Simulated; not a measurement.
# Mg₃Sb₂: electron bands by PBEsol and PBE

Mg₃Sb₂, trigonal, space group P3̄m1 (No. 164), with a = 4.582 Å and c = 7.244 Å. The same cell and path were run with PBEsol and PBE. Each set has its zero at its own valence-band top.

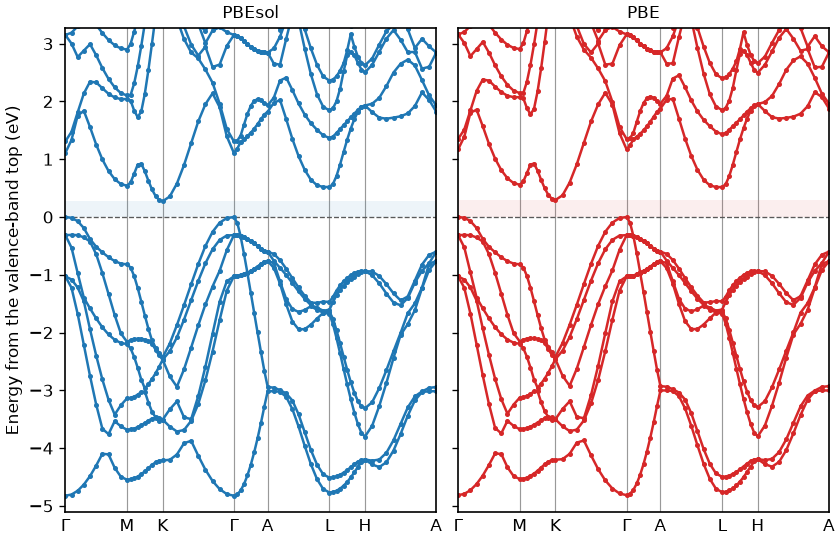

```
functional  gap on the path (eV)  smallest vertical gap (eV)  valence top  conduction bottom
    PBEsol                  0.27                        1.11            Γ                  K
       PBE                  0.29                        1.17            Γ                  K
```

The gaps agree to within 0.02 eV. Both band edges stay at the same points. No spin–orbit coupling is included, which for Sb changes the bands noticeably.

Unless a measurement is named, the values are calculated.

Run times and hardware (SCF, bands and DOS, Mg3Sb2, 5 atoms, k-mesh 12×12×6, cutoff 420 eV, dense mesh 18×18×8), all on 4 threads of Intel Xeon Platinum 8375C at 2.90GHz (Ice Lake), shared host:

| level | wall time |
| --- | --- |
| PBE | 22 s |
| PBEsol | 19 s |
